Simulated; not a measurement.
# C₂H₆MoOS₂: a spread of methods and bases, part 2 of 2

Gaussian basis; the settings change from run to run. The steps go on from the part before.

**6. SPW92/x2c-TZVPPall**

This run has charge -1, multiplicity 2, atoms shaken by 0.15 Å, relativity set to none.

File in.yaml:

```yaml
crystal:
  periodic: [false, false, false]
  atoms:
    - {symbol: C, position_ang: [-0.585955, -0.654960, 1.986042]}
    - {symbol: O, position_ang: [0.351647, 0.107556, 1.130834]}
    - {symbol: Mo, position_ang: [0.089934, 0.992338, -0.190211]}
    - {symbol: C, position_ang: [0.819274, -0.295481, -2.040176]}
    - {symbol: S, position_ang: [1.625301, 2.118876, 0.060124]}
    - {symbol: S, position_ang: [-1.628726, 1.636853, -1.015486]}
    - {symbol: H, position_ang: [-0.725813, -1.670744, 2.390061]}
    - {symbol: H, position_ang: [-1.948625, -0.238916, 1.638514]}
    - {symbol: H, position_ang: [-0.784737, -0.033618, 2.975285]}
    - {symbol: H, position_ang: [1.018274, 0.177353, -2.723327]}
    - {symbol: H, position_ang: [0.030008, -0.960987, -2.079457]}
    - {symbol: H, position_ang: [1.877092, -0.857934, -1.558703]}
basis:
  gaussian: {orbitals: x2c-TZVPPall}
total_charge: -1
magnetization: {spin_polarized: true, initial_magnetization: 1}
hamiltonian: {xc: {name: SPW92}, pseudopotentials: {relativity: none}}
output: {forces: true}
```

Launch:

```sh
> dft run in.yaml --threads 4 --pin off --events-out ev --progress --plain --max-ram 11315MiB
```

Standard output, shortened:

```text
Functional definition: SPW92
  name "SPW92"
  cite "Dirac, Proc. Camb. Phil. Soc. 26, 376 (1930) doi:10.1017/S0305004100016108"
  cite "Slater, Phys. Rev. 81, 385 (1951) doi:10.1103/PhysRev.81.385"
  cite "Perdew & Wang, Phys. Rev. B 45, 13244 (1992) doi:10.1103/PhysRevB.45.13244"
[...]
2004 factors; their error is unknown
[...]
mean field -132706.42146569 eV, -4876.8710372210 hartree, gradient 1.4e-5 eV, S^2 0.751506; 8 other end points of the search recorded, 0 dependent functions left out
[...]
reference -132706.42152739 eV, -4876.8710394884 hartree; 51, 50 occupied and 289, 290 virtual orbitals, 2004 factors
WARN: the results are in doubt because the basis set is contracted for relativity, which is off
Total energy: -132706.42152739 eV, -4876.8710394884 hartree
Atom 0 at    -0.585955    -0.654960     1.986042 Å, force    -4.461941     5.139814     1.109812 eV/Å
[...]
Atom 2 at     0.089934     0.992338    -0.190211 Å, force    -1.357340    -3.995178    -2.910142 eV/Å
Atom 3 at     0.819274    -0.295481    -2.040176 Å, force     0.271647    -8.383590    16.648222 eV/Å
Atom 4 at     1.625301     2.118876     0.060124 Å, force     4.916577     4.622364     0.449636 eV/Å
Atom 5 at    -1.628726     1.636853    -1.015486 Å, force    -3.084569     1.568054    -1.661361 eV/Å
Atom 6 at    -0.725813    -1.670744     2.390061 Å, force     1.312727    -0.545523    -1.242584 eV/Å
Atom 7 at    -1.948625    -0.238916     1.638514 Å, force     3.365654    -1.369095     0.220792 eV/Å
Atom 8 at    -0.784737    -0.033618     2.975285 Å, force     1.151679    -0.727930    -1.338679 eV/Å
Atom 9 at     1.018274     0.177353    -2.723327 Å, force     3.670176     9.190634   -13.118921 eV/Å
Atom 10 at     0.030008    -0.960987    -2.079457 Å, force    -1.630425    -1.683652    -0.432752 eV/Å
Atom 11 at     1.877092    -0.857934    -1.558703 Å, force    -2.926486     1.379002    -1.440509 eV/Å
Dipole moment:    -0.115486    -0.689884     0.586296 e Å
In doubt: the basis set is contracted for relativity, which is off
```

Run time: 7 s. Hardware: 4 threads of AMD EPYC 9R45, shared host; peak memory 1 GiB.

Largest force 18.642 eV/Å, ⟨S²⟩ 0.752. The log holds a warning on this run.

**7. B97M-V/def2-TZVP**

File in.yaml:

```yaml
crystal:
  periodic: [false, false, false]
  atoms:
    - {symbol: C, position_ang: [-0.834001, -0.603396, 2.097526]}
    - {symbol: O, position_ang: [0.078354, -0.196835, 1.109498]}
    - {symbol: Mo, position_ang: [0.200046, 0.853691, -0.382544]}
    - {symbol: C, position_ang: [0.874258, -0.334745, -1.966005]}
    - {symbol: S, position_ang: [1.625132, 2.390875, -0.205179]}
    - {symbol: S, position_ang: [-1.654526, 1.613425, -1.005853]}
    - {symbol: H, position_ang: [-0.649570, -1.656122, 2.324582]}
    - {symbol: H, position_ang: [-1.863469, -0.478032, 1.751758]}
    - {symbol: H, position_ang: [-0.676137, -0.011285, 3.002502]}
    - {symbol: H, position_ang: [0.972409, 0.252475, -2.880021]}
    - {symbol: H, position_ang: [0.154325, -1.142254, -2.124319]}
    - {symbol: H, position_ang: [1.850077, -0.742898, -1.688045]}
basis:
  gaussian: {orbitals: def2-TZVP}
hamiltonian: {xc: {name: B97M-V}}
output: {forces: true}
```

The command is unchanged.

Standard output, shortened:

```text
Functional definition: B97M-V
  name "B97M-V"
  cite "Mardirossian & Head-Gordon, J. Chem. Phys. 142, 074111 (2015) doi:10.1063/1.4907719"
  cite "Becke, J. Chem. Phys. 107, 8554 (1997) doi:10.1063/1.475007"
  cite "Vydrov & Van Voorhis, J. Chem. Phys. 133, 244103 (2010) doi:10.1063/1.3521275"
  # Of w^i u^j: cxij and so on, Table III.
[...]
  gx(w, u) = cx00 + cx01*u + cx02*u^2 + (cx10 + cx11*u)*w
  gss(w, u) = css00 + css02*u^2 + css10*w + (css32*w^3 + css42*w^4)*u^2
  gos(w, u) = cos00 + cos01*u + cos03*u^3 + cos10*w + cos32*w^3*u^2
[...]
      + integral(e_c_pw_mod_opposite_spin*gos(b97_w_opposite, b97_u_opposite)) + vv10(b, c)
1605 factors; their error is unknown
[...]
mean field -27745.85164156 eV, -1019.6412410137 hartree, gradient 8.1e-5 eV, S^2 0.000000; 0 other end points of the search recorded, 0 dependent functions left out
[...]
Atom 2 at     0.200046     0.853691    -0.382544 Å, force     0.080497    -0.173723    -0.182401 eV/Å
Atom 3 at     0.874258    -0.334745    -1.966005 Å, force     0.068033    -0.140148    -0.124638 eV/Å
Atom 4 at     1.625132     2.390875    -0.205179 Å, force     0.334555     0.331644     0.082672 eV/Å
Atom 5 at    -1.654526     1.613425    -1.005853 Å, force    -0.448096     0.150934    -0.106365 eV/Å
Atom 6 at    -0.649570    -1.656122     2.324582 Å, force    -0.038709     0.190138    -0.035706 eV/Å
Atom 7 at    -1.863469    -0.478032     1.751758 Å, force     0.168312    -0.023653     0.062876 eV/Å
Atom 8 at    -0.676137    -0.011285     3.002502 Å, force    -0.034641    -0.113970    -0.155033 eV/Å
Atom 9 at     0.972409     0.252475    -2.880021 Å, force    -0.007060    -0.105875     0.123825 eV/Å
Atom 10 at     0.154325    -1.142254    -2.124319 Å, force     0.116342     0.096223    -0.002359 eV/Å
Atom 11 at     1.850077    -0.742898    -1.688045 Å, force    -0.131031     0.038682    -0.065941 eV/Å
Dipole moment:    -0.134707    -0.652615     0.291246 e Å
```

Wall time 6 s (4 threads of AMD EPYC 9R45, shared host); peak memory 0.52 GiB.

Largest force 0.485 eV/Å, dipole 3.49 D.

**8. revPBE0/def2-SVPD**

Options: multiplicity 3, restricted open-shell orbitals, D3(BJ) dispersion, relativity set to none, high accuracy.

in.yaml: that of step 7 with these lines changed.

```diff
@@ -16,4 +16,5 @@
 basis:
-  gaussian: {orbitals: def2-TZVP}
-hamiltonian: {xc: {name: B97M-V}}
-output: {forces: true}
+  gaussian: {orbitals: def2-SVPD}
+magnetization: {spin_polarized: false, initial_magnetization: 2}
+hamiltonian: {xc: {name: revPBE0}, dispersion: d3bj, pseudopotentials: {relativity: none}}
+accuracy: high
```

Launched as before.

Standard output, shortened:

```text
Functional definition: revPBE0
  name "revPBE0"
  cite "Zhang & Yang, Phys. Rev. Lett. 80, 890 (1998) doi:10.1103/PhysRevLett.80.890"
  cite "Adamo & Barone, J. Chem. Phys. 110, 6158 (1999) doi:10.1063/1.478522"
  cite "Perdew, Burke & Ernzerhof, Phys. Rev. Lett. 77, 3865 (1996) doi:10.1103/PhysRevLett.77.3865"
[...]
3927 factors; integrals over basis functions are off by at most 4.1e-9 eV
[...]
mean field -27731.50293041 eV, -1019.1139356047 hartree, gradient 6.8e-8 eV, S^2 2.000000; 8 other end points of the search recorded, 0 dependent functions left out
reference -27731.50293557 eV, -1019.1139357944 hartree; 37, 35 occupied and 162, 164 virtual orbitals, 3927 factors
Total energy: -27732.30535489 eV, -1019.1434241607 hartree
```

Wall time 40 s (4 threads of AMD EPYC 9R45, shared host); peak memory 1.7 GiB.

**9. B3LYP5/def2-mTZVP**

This run has multiplicity 3, high accuracy, the search for lower states set to off.

in.yaml: that of step 8 with these lines changed.

```diff
@@ -16,5 +16,6 @@
 basis:
-  gaussian: {orbitals: def2-SVPD}
-magnetization: {spin_polarized: false, initial_magnetization: 2}
-hamiltonian: {xc: {name: revPBE0}, dispersion: d3bj, pseudopotentials: {relativity: none}}
+  gaussian: {orbitals: def2-mTZVP}
+magnetization: {spin_polarized: true, initial_magnetization: 2}
+hamiltonian: {xc: {name: B3LYP5}}
 accuracy: high
+scf: {lower_state_search: off}
```

Launched as before.

Standard output, shortened:

```text
Functional definition: B3LYP5
  name "B3LYP5"
  cite "Stephens, Devlin, Chabalowski & Frisch, J. Phys. Chem. 98, 11623 (1994) doi:10.1021/j100096a001"
  cite "Becke, Phys. Rev. A 38, 3098 (1988) doi:10.1103/PhysRevA.38.3098"
  cite "Lee, Yang & Parr, Phys. Rev. B 37, 785 (1988) doi:10.1103/PhysRevB.37.785"
  cite "Vosko, Wilk & Nusair, Can. J. Phys. 58, 1200 (1980) doi:10.1139/p80-159"
[...]
3205 factors; integrals over basis functions are off by at most 5.0e-8 eV
[...]
mean field -27742.67239180 eV, -1019.5244057400 hartree, gradient 5.8e-8 eV, S^2 2.013602; 0 other end points of the search recorded, 0 dependent functions left out
reference -27742.67244379 eV, -1019.5244076506 hartree; 37, 35 occupied and 120, 122 virtual orbitals, 3205 factors
Total energy: -27742.67244379 eV, -1019.5244076506 hartree
Checks for a lower state left out: stability, starts, cluster_reference, orbital_swaps, neighbouring_geometries, increment
```

Run time: 13 s. Hardware: 4 threads of AMD EPYC 9R45, shared host; peak memory 0.89 GiB.

⟨S²⟩ 2.014.

**10. The runs in one table**

| level | charge | multiplicity | geometry | functions | energy (eV) | time |
| --- | --- | --- | --- | --- | --- | --- |
| B3LYP/x2c-TZVPPall | 0 | 1 | relaxed | 340 | -136125.081 | 6 s |
| MP2/def2-mTZVPP | 0 | 1 | shaken | 179 | -27696.811 | 1.6 s |
| r2SCAN50/def2-mTZVP | 0 | 3 | relaxed | 157 | -27740.505 | 14 s |
| B2GP-PLYP/cc-pVTZ-DK | 0 | 3 | relaxed | 319 | -136087.062 | 86 s |
| SPW92/x2c-TZVPPall | -1 | 2 | shaken | 340 | -132706.422 | 7 s |
| B97M-V/def2-TZVP | 0 | 1 | relaxed | 243 | -27745.852 | 6 s |
| revPBE0/def2-SVPD | 0 | 3 | relaxed | 199 | -27732.305 | 40 s |
| B3LYP5/def2-mTZVP | 0 | 3 | relaxed | 157 | -27742.672 | 13 s |

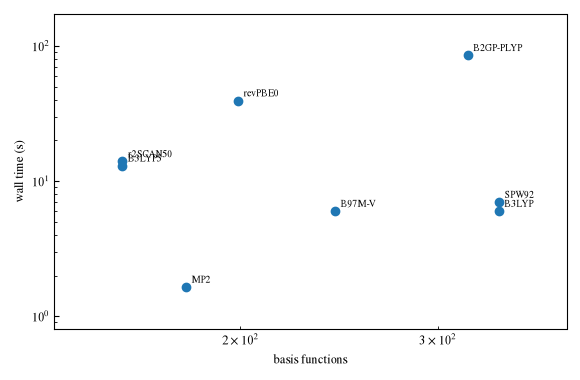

Wall time against the number of basis functions (shared host).

**11. What came out**

What follows sums up all 2 parts.

| quantity | value |
| --- | --- |
| runs | 8 |
| quickest | MP2/def2-mTZVPP, 1.6 s |
| slowest | B2GP-PLYP/cc-pVTZ-DK, 86 s |
| spread of total energies, same state and geometry | 108379.2 eV |
| dipole, same state and geometry | 3.29 to 3.49 D |

**Reading.** B2GP-PLYP/cc-pVTZ-DK took 52 times as long as MP2/def2-mTZVPP. The jobs differ in tasks and options as well as level. The totals spread over 108379 eV; they can't be compared across methods or bases. Some of these runs are scalar-relativistic and others not, which shifts the totals of all-electron atoms past neon by several eV an atom and more; core potentials, where a basis has them, take the core out of the total altogether. At the PBE0-D4/def2-TZVP geometry and in the same state, the sound runs without point charges leave forces up to 0.60 eV/Å (B3LYP/x2c-TZVPPall).
